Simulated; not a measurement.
## Charge state 0 of V_B-H2 in BP (F-43m)

One charge state (0) of a complex in BP (F-43m), run in a cell of 64 host atoms with 1 B taken out and 2 H put in.

Main program and level: unnamed code; plane-wave PAW DFT, LDA; relaxation and single points of a defect supercell.

### Step 1. Set-up

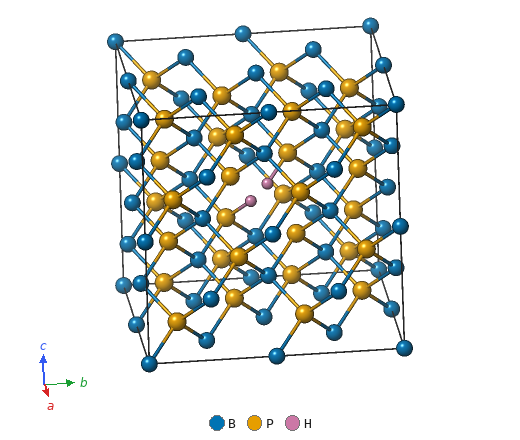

The starting structure, seen slightly off an axis (boron blue, phosphorus orange, hydrogen pink). Bonds to atoms that aren't drawn are left out. Some periodic images of atoms are drawn too.

The cell holds 65 atoms: 31 B, 32 P and 2 H. Cell: a = 8.981 Å, b = 8.981 Å, c = 8.981 Å, α = 90.0°, β = 90.0°, γ = 90.0°. It derives from BP (space group F-43m). Nearest the centre at fractional (0.500, 0.500, 0.500): H64 at 0.52 Å, H65 at 0.52 Å, P53 at 1.94 Å, P8 at 1.94 Å, P31 at 1.94 Å, P46 at 1.94 Å, B19 at 3.18 Å, B27 at 3.18 Å.

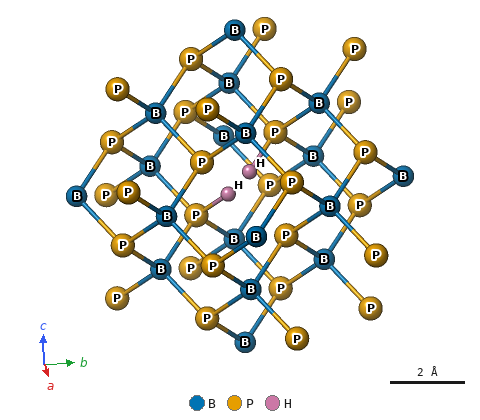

The atoms within 5 Å of the centre.

Screening for the image-charge correction: ε∞ = 9.30, ε0 = 9.45, computed on the host (DFPT, PBEsol, on the LDA cell), and a cell off the functional's own equilibrium shifts the ionic part.

The cell's shortest repeat is 9.0 Å.

The run is spin-polarised, with the moment locked to 1 μB.

### Step 2. Relaxation, LDA

Random displacements of about 0.05 Å break the site symmetry at the start, so that the relaxation can reach a distorted minimum if there is one. Forces are taken at the zone centre alone. The electron count is odd, so at least one spin is unpaired; this run locks the moment at 1 μB.

The input, q0_M1.relax_smeared/input.yaml:

```yaml
crystal:
  lattice:
    - [8.98063008, 0.0, 0.0]
    - [0.0, 0.0, -8.98063008]
    - [0.0, 8.98063008, 0.0]
  atoms:
    - { symbol: B, position: [0.0, 0.0, 0.0] }
    - { symbol: B, position: [0.0, 0.25, 0.25] }
    - { symbol: B, position: [0.25, 0.0, 0.25] }
    - { symbol: B, position: [0.25, 0.25, 0.0] }
    - { symbol: P, position: [0.125, 0.125, 0.375] }
    - { symbol: P, position: [0.125, 0.375, 0.125] }
    - { symbol: P, position: [0.375, 0.125, 0.125] }
    - { symbol: P, position: [0.375, 0.375, 0.375] }
    - { symbol: B, position: [0.0, 0.0, 0.5] }
    - { symbol: B, position: [0.0, 0.25, 0.75] }
    - { symbol: B, position: [0.25, 0.0, 0.75] }
    - { symbol: B, position: [0.25, 0.25, 0.5] }
    - { symbol: P, position: [0.125, 0.125, 0.875] }
    - { symbol: P, position: [0.125, 0.375, 0.625] }
    - { symbol: P, position: [0.375, 0.125, 0.625] }
    - { symbol: P, position: [0.375, 0.375, 0.875] }
    - { symbol: B, position: [0.0, 0.5, 0.0] }
    - { symbol: B, position: [0.0, 0.75, 0.25] }
    - { symbol: B, position: [0.25, 0.5, 0.25] }
    - { symbol: B, position: [0.25, 0.75, 0.0] }
    - { symbol: P, position: [0.125, 0.625, 0.375] }
    - { symbol: P, position: [0.125, 0.875, 0.125] }
    - { symbol: P, position: [0.375, 0.625, 0.125] }
    - { symbol: P, position: [0.375, 0.875, 0.375] }
    - { symbol: B, position: [0.0, 0.5, 0.5] }
    - { symbol: B, position: [0.0, 0.75, 0.75] }
    - { symbol: B, position: [0.25, 0.5, 0.75] }
    - { symbol: B, position: [0.25, 0.75, 0.5] }
    - { symbol: P, position: [0.125, 0.625, 0.875] }
    - { symbol: P, position: [0.125, 0.875, 0.625] }
    - { symbol: P, position: [0.375, 0.625, 0.625] }
    - { symbol: P, position: [0.375, 0.875, 0.875] }
    - { symbol: B, position: [0.5, 0.0, 0.0] }
    - { symbol: B, position: [0.5, 0.25, 0.25] }
    - { symbol: B, position: [0.75, 0.0, 0.25] }
    - { symbol: B, position: [0.75, 0.25, 0.0] }
    - { symbol: P, position: [0.625, 0.125, 0.375] }
    - { symbol: P, position: [0.625, 0.375, 0.125] }
    - { symbol: P, position: [0.875, 0.125, 0.125] }
    - { symbol: P, position: [0.875, 0.375, 0.375] }
    - { symbol: B, position: [0.5, 0.0, 0.5] }
    - { symbol: B, position: [0.5, 0.25, 0.75] }
    - { symbol: B, position: [0.75, 0.0, 0.75] }
    - { symbol: B, position: [0.75, 0.25, 0.5] }
    - { symbol: P, position: [0.625, 0.125, 0.875] }
    - { symbol: P, position: [0.625, 0.375, 0.625] }
    - { symbol: P, position: [0.875, 0.125, 0.625] }
    - { symbol: P, position: [0.875, 0.375, 0.875] }
    - { symbol: B, position: [0.5, 0.5, 0.0] }
    - { symbol: B, position: [0.5, 0.75, 0.25] }
    - { symbol: B, position: [0.75, 0.5, 0.25] }
    - { symbol: B, position: [0.75, 0.75, 0.0] }
    - { symbol: P, position: [0.625, 0.625, 0.375] }
    - { symbol: P, position: [0.625, 0.875, 0.125] }
    - { symbol: P, position: [0.875, 0.625, 0.125] }
    - { symbol: P, position: [0.875, 0.875, 0.375] }
    - { symbol: B, position: [0.5, 0.75, 0.75] }
    - { symbol: B, position: [0.75, 0.5, 0.75] }
    - { symbol: B, position: [0.75, 0.75, 0.5] }
    - { symbol: P, position: [0.625, 0.625, 0.875] }
    - { symbol: P, position: [0.625, 0.875, 0.625] }
    - { symbol: P, position: [0.875, 0.625, 0.625] }
    - { symbol: P, position: [0.875, 0.875, 0.875] }
    - { symbol: H, position: [0.466325, 0.466325, 0.466325] }
    - { symbol: H, position: [0.466325, 0.533675, 0.533675] }
  host:
    repeats: [2, 2, 2]
    atoms:
      - { symbol: B, position: [0.0, 0.0, 0.0] }
      - { symbol: B, position: [0.0, 0.5, 0.5] }
      # ... 6 more atoms of the perfect host
basis:
  ecutwfc: 420
  xc_grid: 2
hamiltonian:
  xc: lda
kpoints:
  mp_grid: { grid: [1, 1, 1] }
magnetization:
  spin_polarized: true
  initial_magnetization: 1
  spin_locking: { lock_magnetization: hard }
scf:
  occupations: { method: fermi_dirac, width: 0.01 }
  max_iter: 60
output:
  forces: true
  charged_corrections:
    epsilon: 9.3
    static_epsilon: 9.45
    defect_position: [0.5, 0.5, 0.5]
relax:
  f_tol: 0.01
  max_steps: 80
  random_displacement: { amplitude: 0.05, seed: 9892 }
checkpoint:
  write: "../q0_M1.relax_smeared.run"
  compress: false
  write_wavefunctions: true
  write_every: 100000
```

Launch:

```sh
$ dft run input.yaml --threads 4 --pin off --max-ram 7536MiB --backend cpu --events-out ev --progress --plain --runs-dir out
```

Numbers of over 12 decimals in the logs are rounded to 6 here.

What it wrote:

```text
[... repeated set-up lines and file paths are left out, and long positions are rounded to six places ...]
Engine: dft, aarch64-unknown-linux-gnu
Pseudopotentials: kind: paw
Pseudopotential: B, paw, valence charge 3, recommended cutoff 420 eV (normal), B.paw
Pseudopotential: P, paw, valence charge 5, recommended cutoff 420 eV (normal), P.paw
Pseudopotential: H, paw, valence charge 1, recommended cutoff 420 eV (normal), H.paw
Functional definition: SPW92
  exchange = slater_x
  correlation = pw_c
Crystal: 65 atoms, lattice volume = 724.303 Å³
Basis set: ecut = 420 eV, 14147 PW (Γ), exchange–correlation on 128×128×128 points (8 copies of the dense FFT grid, shifted against one another)
Bands: 193, of which v1, the nominal top of the filled ones, is band 128 counted from 1 (127 counted from 0)
Symmetry: 1 space group operations
k-points: 1
Non-local potential: B, projectors of the file, l = 0: 2, l = 1: 2, l = 2: 1
Non-local potential: P, projectors of the file, l = 0: 2, l = 1: 2, l = 2: 2
Non-local potential: H, projectors of the file, l = 0: 2, l = 1: 1
PAW form: soft (Blöchl's): semilocal exchange-correlation on the pseudo side does not see the compensation charge
PAW frozen core: B, regenerated for the run's functional, and the local potential with it (the file was generated under x = pbe(κ = 0.804, μ = 0.219515), c = pbe(β = 0.066725))
PAW frozen core: P, regenerated for the run's functional, and the local potential with it (the file was generated under x = pbe(κ = 0.804, μ = 0.219515), c = pbe(β = 0.066725))
PAW one-centre angular grid: B, 110 points (default); XC on 64 Gauss nodes
PAW one-centre angular grid: P, 110 points (default); XC on 64 Gauss nodes
PAW one-centre angular grid: H, 110 points (default); XC on 64 Gauss nodes
Initial density: superposition of atomic densities (chi_scale 0.1, normalization cell)
Starting moments: Σ|m| = 1 μB on 65 of 65 sites
Initial wavefunctions: pseudopotential atomic-orbital guess
Functional: x = slater, c = lda
SCF iter   1: F=—  HF=-27948.354034 eV  |F-HF|=—  |Δ(HF+E_count)|=         —  Δρ=4.91e-2 (↑4.91e-2 ↓4.89e-2)  dr2=7.59e1  dr2_m=4.70e-2  M=1.000 μB ∫|m|=1.008 μB  β_m=0.30  ethr=3.10e-3  ⟨swp⟩=6.5  Hψ=1827  notcnv=0  defer=76
preconditioner: auto → Resta (q_TF=auto, 2.293 Å⁻¹)  ε∞=4.9  [insulator: Δε(μ)=0.457 eV  Ē_g=11.147 eV  σ=0.010 eV  W_gap=1.00  n_scr=146 (ndim 8)  ℏωp=22.0 eV  f_vac=0.000  D(μ)=0.00/eV (n_scr^D=0)  ε∞_Penn≈4.9]
spin=Collinear: Resta preconditioning applied to the charge; magnetization (m = ρ↑ − ρ↓) channel mixes plain (no charge-response kernel on spin).
SCF iter   2: F=—  HF=-27932.323661 eV  |F-HF|=—  |Δ(HF+E_count)|=    1.60e1  Δρ=3.23e-2 (↑3.23e-2 ↓3.21e-2)  dr2=3.13e1  dr2_m=1.83e-2  M=1.000 μB ∫|m|=1.016 μB  β_m=0.56  ethr=3.10e-3  ⟨swp⟩=2.0  Hψ=698  notcnv=0  defer=116
SCF iter   3: F=—  HF=-27920.820190 eV  |F-HF|=—  |Δ(HF+E_count)|=    1.15e1  Δρ=5.72e-3 (↑5.72e-3 ↓5.62e-3)  dr2=9.82e-1  dr2_m=3.65e-4  M=1.000 μB ∫|m|=1.055 μB  β_m=0.70  ethr=3.10e-3  ⟨swp⟩=3.0  Hψ=548  notcnv=0  defer=116
SCF iter   4: F=—  HF=-27920.505756 eV  |F-HF|=—  |Δ(HF+E_count)|=   3.14e-1  Δρ=1.02e-3 (↑9.93e-4 ↓1.02e-3)  dr2=2.51e-2  dr2_m=5.07e-5  M=1.000 μB ∫|m|=1.070 μB  β_m=0.84  ethr=3.85e-4  ⟨swp⟩=3.0  Hψ=714  notcnv=0  defer=116
SCF iter   5: F=—  HF=-27920.507589 eV  |F-HF|=—  |Δ(HF+E_count)|=   1.83e-3  Δρ=2.68e-4 (↑2.38e-4 ↓2.68e-4)  dr2=3.01e-3  dr2_m=1.65e-5  M=1.000 μB ∫|m|=1.072 μB  β_m=0.84  ethr=9.84e-6  ⟨swp⟩=3.0  Hψ=490  notcnv=0  defer=116
SCF iter   6: F=—  HF=-27920.507549 eV  |F-HF|=—  |Δ(HF+E_count)|=   3.93e-5  Δρ=6.97e-5 (↑6.04e-5 ↓6.97e-5)  dr2=1.51e-4  dr2_m=1.54e-6  M=1.000 μB ∫|m|=1.072 μB  β_m=0.86  ethr=1.18e-6  ⟨swp⟩=2.0  Hψ=464  notcnv=0  defer=116
SCF iter   7: F=—  HF=-27920.508177 eV  |F-HF|=—  |Δ(HF+E_count)|=   6.27e-4  Δρ=1.64e-5 (↑1.35e-5 ↓1.64e-5)  dr2=9.42e-6  dr2_m=1.07e-7  M=1.000 μB ∫|m|=1.072 μB  β_m=0.82  ethr=5.90e-8  ⟨swp⟩=3.0  Hψ=633  notcnv=0  defer=116
SCF iter   8: F=-27920.508175 eV  HF=-27920.508176 eV  |F-HF|=3.89e-7  |Δ(HF+E_count)|=   9.34e-7  Δρ=3.90e-6 (↑3.16e-6 ↓3.90e-6)  dr2=6.07e-7  dr2_m=6.16e-9  M=1.000 μB ∫|m|=1.072 μB  ethr=9.80e-10  ⟨swp⟩=4.0  Hψ=993  notcnv=0
SCF 1 converged in 8 iterations: F = -27920.508175 eV  dr2 = 6.07e-7
  greatest PAW one-centre occupation: 0.783 electrons in one spin orbital (limit 2), on the P atom at site 45 (counted from 0), in its partial waves of l = 0
relax step   1: F+E_penalty+E_count = -27920.50817544 eV  Δ(F+E_penalty+E_count) = +0.000e0 eV  max|allowed force component| = 4.879e0 eV/Å  Δτ_max = 0.0000 Å  (8 SCF iters, dr2 threshold 2.50e-6 eV, accepted)
[... the SCF cycles and remarks between the steps are left out from here to the last step ...]
relax step   2: F+E_penalty+E_count = -27923.04294788 eV  Δ(F+E_penalty+E_count) = -2.535e0 eV  max|allowed force component| = 1.972e0 eV/Å  Δτ_max = 0.1956 Å  (5 SCF iters, dr2 threshold 1.00e-4 eV, accepted)
relax step   3: F+E_penalty+E_count = -27923.78511532 eV  Δ(F+E_penalty+E_count) = -7.422e-1 eV  max|allowed force component| = 8.592e-1 eV/Å  Δτ_max = 0.1082 Å  (5 SCF iters, dr2 threshold 1.00e-4 eV, accepted)
relax step   4: F+E_penalty+E_count = -27923.92965714 eV  Δ(F+E_penalty+E_count) = -1.445e-1 eV  max|allowed force component| = 3.890e-1 eV/Å  Δτ_max = 0.1936 Å  (5 SCF iters, dr2 threshold 1.00e-4 eV, accepted)
relax step   5: F+E_penalty+E_count = -27923.94860155 eV  Δ(F+E_penalty+E_count) = -1.894e-2 eV  max|allowed force component| = 3.609e-1 eV/Å  Δτ_max = 0.1085 Å  (4 SCF iters, dr2 threshold 2.87e-5 eV, accepted)
relax step   6: F+E_penalty+E_count = -27923.96126165 eV  Δ(F+E_penalty+E_count) = -1.266e-2 eV  max|allowed force component| = 1.894e-2 eV/Å  Δτ_max = 0.0451 Å  (4 SCF iters, dr2 threshold 2.67e-5 eV, accepted)
relax step   7: F+E_penalty+E_count = -27923.96126192 eV  Δ(F+E_penalty+E_count) = -2.767e-7 eV  max|allowed force component| = 1.886e-2 eV/Å  Δτ_max = 0.0000 Å  (3 SCF iters, accepted)
relax step   8: F+E_penalty+E_count = -27923.96209711 eV  Δ(F+E_penalty+E_count) = -8.352e-4 eV  max|allowed force component| = 1.502e-2 eV/Å  Δτ_max = 0.0347 Å  (5 SCF iters, accepted)
relax step   9: F+E_penalty+E_count = -27923.96129968 eV  Δ(F+E_penalty+E_count) = +7.974e-4 eV  max|allowed force component| = 7.091e-2 eV/Å  Δτ_max = 0.1976 Å  (7 SCF iters, dr2 threshold 1.43e-7 eV, rejected (line search))
relax step  10: F+E_penalty+E_count = -27923.96104761 eV  Δ(F+E_penalty+E_count) = +1.050e-3 eV  max|allowed force component| = 1.004e-1 eV/Å  Δτ_max = 0.0988 Å  (6 SCF iters, rejected (line search))
relax step  11: F+E_penalty+E_count = -27923.96371218 eV  Δ(F+E_penalty+E_count) = -1.615e-3 eV  max|allowed force component| = 1.217e-2 eV/Å  Δτ_max = 0.0494 Å  (7 SCF iters, accepted)
relax step  12: F+E_penalty+E_count = -27923.96497098 eV  Δ(F+E_penalty+E_count) = -1.259e-3 eV  max|allowed force component| = 2.471e-2 eV/Å  Δτ_max = 0.0992 Å  (7 SCF iters, accepted)
relax step  13: F+E_penalty+E_count = -27923.92653901 eV  Δ(F+E_penalty+E_count) = +3.843e-2 eV  max|allowed force component| = 4.734e-1 eV/Å  Δτ_max = 0.0422 Å  (7 SCF iters, dr2 threshold 4.01e-7 eV, rejected (line search))
relax step  14: F+E_penalty+E_count = -27923.96521663 eV  Δ(F+E_penalty+E_count) = -2.456e-4 eV  max|allowed force component| = 2.307e-2 eV/Å  Δτ_max = 0.0205 Å  (7 SCF iters, accepted)
relax step  15: F+E_penalty+E_count = -27923.96528469 eV  Δ(F+E_penalty+E_count) = -6.806e-5 eV  max|allowed force component| = 1.735e-3 eV/Å  Δτ_max = 0.0025 Å  (3 SCF iters, dr2 threshold 4.64e-7 eV, accepted)
iter 1 solved again at ethr=2.57e-11 eV; its pass at ethr=3.10e-3 eV (dr2=6.56e-8 eV) is discarded
SCF iter   1: F=—  HF=-27923.965285 eV  |F-HF|=—  |Δ(HF+E_count)|=         —  Δρ=1.67e-6 (↑1.63e-6 ↓1.67e-6)  dr2=6.59e-8  dr2_m=2.07e-10  M=1.000 μB ∫|m|=1.068 μB  β_m=0.30  ethr=2.57e-11  ⟨swp⟩=1.0  Hψ=1072  notcnv=0  defer=118
SCF iter   2: F=-27923.965285 eV  HF=-27923.965285 eV  |F-HF|=1.41e-8  |Δ(HF+E_count)|=   8.46e-9  Δρ=1.22e-6 (↑1.19e-6 ↓1.22e-6)  dr2=3.43e-8  dr2_m=1.01e-10  M=1.000 μB ∫|m|=1.068 μB  ethr=2.57e-11  ⟨swp⟩=2.5  Hψ=650  notcnv=0
SCF 16 converged in 2 iterations: F = -27923.965285 eV  dr2 = 3.43e-8
relax step  16: F+E_penalty+E_count = -27923.96528469 eV  Δ(F+E_penalty+E_count) = -7.181e-9 eV  max|allowed force component| = 1.745e-3 eV/Å  Δτ_max = 0.0000 Å  (2 SCF iters, accepted)
NSCF: frozen V_eff on 1 k-points
the band table was solved once a step of the walk had ended and its energy, with any forces and stress, was formed, with the checks that follow a solve (2058 applications of the Hamiltonian). They found nothing against the state; [...]
SCF converged after 2 iterations
Magnetization: 1.0000 μB (128.0000 up, 127.0000 down)
Absolute magnetization: 1.0714 μB (∫|ρ↑−ρ↓|, with the PAW one-centre terms)
Spin contamination: 0.0014 ħ² per cell (⟨S²⟩ above its minimum at these occupations)
Per-site moments (μB) at R_I (Å): [(0.00466463, 0.801422), (0.00252829, 0.800263), (0.00367588, 0.801041), [... 62 left out ...]
Free energy (F): -27923.965285 eV
Harris-Foulkes:  -27923.965285 eV  (|F-HF|=1.41e-8)
Internal energy: -27923.965285 eV  (E = F + TS)
E sigma→0 (E₀):  -27923.965285 eV
Fermi energy:    10.087585 (↑ 10.277687, ↓ 9.946409) eV
--- Per-component energies (eV) ---
  E_band       = 732.239276
  E_kinetic    = 3967.658322
  E_local      = -2251.392877  (includes V_loc(G=0)·N_el)
  E_nonlocal   = 1497.482401
  E_hartree    = 558.863546
  E_xc         = -3029.016242
  E_vxc        = -3231.104753  (∫ρ·V_xc dr)
  E_paw        = -19538.430680  (= ΣΔE_a)
  E_vpaw       = -368.127828  (= ΣTr[D̂ρ^β])
  E_aug_tail   = -0.002425  (compensation charges beyond the density's cutoff)
  E_ewald      = -9134.303442
  E_core_change = 5.176111  (= ΣΔE_core)
  E_smearing   = -0.000000  (= −TS)
  E_closure    = 0.000000  (closes the sum)
  Σ components = -27923.965285   (vs F -27923.965285, Δ=0.00e0)
--- Forces (eV/Å), atoms counted from 1 ---
  atom   1  B      0.00020807    -0.00000183    -0.00001200
  atom   2  B      0.00076038     0.00051692    -0.00039405
  [... 5 atoms left out ...]
  atom   8  P      0.00036739    -0.00016931     0.00114212
  [... 10 atoms left out ...]
  atom  19  B      0.00174525     0.00110613    -0.00046403
  [... 7 atoms left out ...]
  atom  27  B      0.00132975    -0.00065474     0.00031808
  [... 3 atoms left out ...]
  atom  31  P      0.00065145     0.00002854    -0.00096577
  [... 10 atoms left out ...]
  atom  42  B      0.00006013     0.00065493     0.00043369
  [... 1 atom left out ...]
  atom  44  B     -0.00098457    -0.00117042    -0.00014050
  [... 1 atom left out ...]
  atom  46  P     -0.00004384    -0.00065263     0.00118168
  [... 6 atoms left out ...]
  atom  53  P      0.00018885     0.00046042    -0.00138249
  [... 10 atoms left out ...]
  atom  64  H     -0.00005020     0.00045666    -0.00102184
  atom  65  H      0.00004628    -0.00062139     0.00117958
  max |Σ_I F_I| component: 4.74e-6 eV/Å
--- Band table (eV) ---
  k-point 0 ↑: bands = ["-6.2806", "-4.8583", "-4.8037", "-4.7932", [... 185 left out ...] "16.0619", "16.0779", "16.1373", "16.1400"]
  k-point 0 ↓: bands = ["-6.2659", "-4.8501", "-4.7911", "-4.7795", [... 185 left out ...] "16.0797", "16.0965", "16.1511", "16.1580"]
--- Relaxed structure (16 steps of the walk, 13 accepted, 0 SCFs on fresh bases) ---
  F+E_penalty+E_count = -27923.96528469 eV   max|allowed force component| = 1.745e-3 eV/Å
  atoms:
    - { symbol: B, position: [0.000274, -0.000299, -0.000249] }
    - { symbol: B, position: [-0.000390, 0.249339, 0.249500] }
    [... 5 atoms left out ...]
    - { symbol: P, position: [0.365945, 0.365354, 0.360180] }
    [... 10 atoms left out ...]
    - { symbol: B, position: [0.245656, 0.499149, 0.244890] }
    [... 7 atoms left out ...]
    - { symbol: B, position: [0.245658, 0.500252, 0.754609] }
    [... 3 atoms left out ...]
    - { symbol: P, position: [0.365944, 0.634050, 0.639324] }
    [... 10 atoms left out ...]
    - { symbol: B, position: [0.500091, 0.250594, 0.749279] }
    [... 1 atom left out ...]
    - { symbol: B, position: [0.752555, 0.247692, 0.499569] }
    [... 1 atom left out ...]
    - { symbol: P, position: [0.634464, 0.368736, 0.629389] }
    [... 6 atoms left out ...]
    - { symbol: P, position: [0.634458, 0.630659, 0.370116] }
    [... 10 atoms left out ...]
    - { symbol: H, position: [0.471194, 0.461752, 0.424839] }
    - { symbol: H, position: [0.471195, 0.537658, 0.574665] }
```

Wall time 73 s (4 threads of Arm Neoverse V1, shared host); peak memory 1.1 GiB.

The steps of the relaxation:

```csv
step,energy less that of the first step (eV),largest force component (eV/Å)
1,0.0000,4.8787
2,-2.5348,1.9721
3,-3.2769,0.8592
4,-3.4215,0.3890
5,-3.4404,0.3609
6,-3.4531,0.0189
7,-3.4531,0.0189
8,-3.4539,0.0150
9,-3.4531,0.0709
10,-3.4529,0.1004
11,-3.4555,0.0122
12,-3.4568,0.0247
13,-3.4184,0.4734
14,-3.4570,0.0231
15,-3.4571,0.0017
16,-3.4571,0.0017
```

Relaxation steps 9, 10, 13 were tried and not accepted.

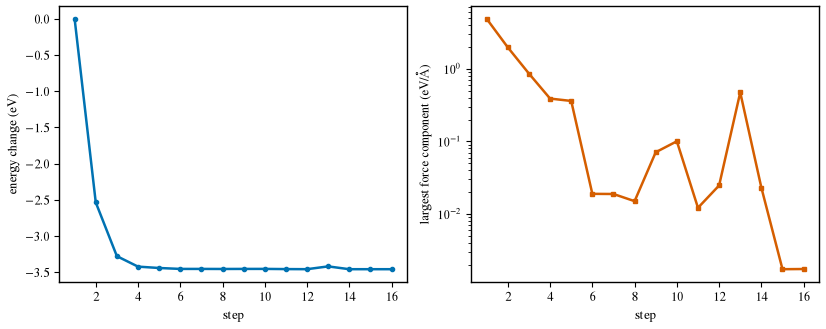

Energy and largest force along the relaxation.

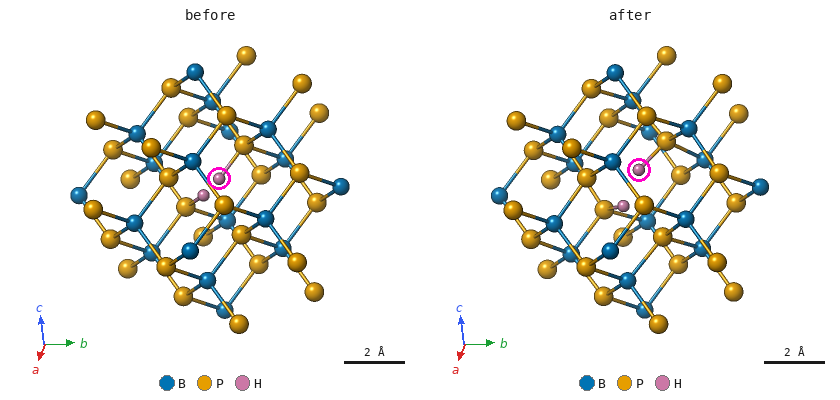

Before and after: the atoms that start within 5 Å of the centre. H65, which moves most, is ringed if it is among them.

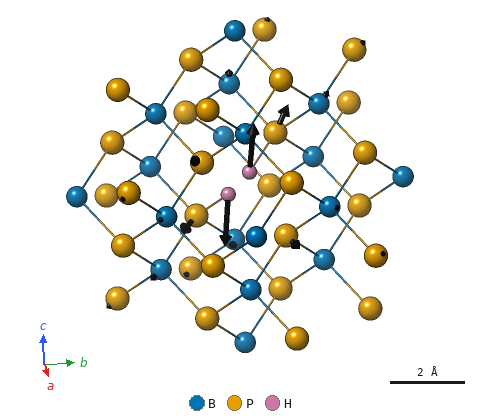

Displacements in the relaxation from the typed sites near the centre, exaggerated, the mean shift taken out; the longest in the cell stands for 0.37 Å.

The atoms that moved most (Å, from the sites as typed, ahead of the random displacement, the mean shift of all atoms taken out):

```
atom      dx      dy      dz  length
 H65   0.039   0.370  -0.038   0.374
 H64   0.039  -0.370   0.038   0.374
 P31  -0.086   0.131  -0.084   0.178
  P8  -0.086  -0.131   0.084   0.178
 P46   0.081   0.042   0.054   0.105
 P53   0.081  -0.042  -0.054   0.105
 B19  -0.043  -0.044   0.005   0.062
 B27  -0.043   0.044  -0.005   0.062
```

The largest force component ends at 0.0017 eV/Å, within the tolerance of 0.01 eV/Å. The energy fell by 3.46 eV, counted from the randomly displaced start.

Neighbours of the ideal centre at the end:

| atom | distance (Å) |
| --- | --- |
| H65 | 0.794 |
| H64 | 0.800 |
| P53 | 2.048 |
| P46 | 2.049 |
| P31 | 2.113 |
| P8 | 2.119 |
| B50 | 3.166 |
| B42 | 3.167 |
| B28 | 3.169 |
| B12 | 3.172 |
| B58 | 3.187 |
| B51 | 3.190 |
| B59 | 3.202 |
| B44 | 3.206 |

Neighbours of the added atoms: H64: P8 1.41, H65 1.51, P53 2.17 Å; H65: P31 1.41, H64 1.51, P46 2.17 Å.

(Part 1 of 2 ends here.)

[Logs are printed without paths, hosts, clocks, repeated set-up lines and the standing remarks that a program may print on its own settings, such as how far it seeks lower states.]

[Hosts, paths, dates, database ids (printed as entryN), source tags and the programs' standing remarks are cut or masked in the printed files.]

[A defect's name tells the site on which it was built; relaxed atoms can leave that site.]

[For some hosts the program warned that the k-mesh of the response run may be too coarse for force constants and the static dielectric constant; such warnings are not shown here.]
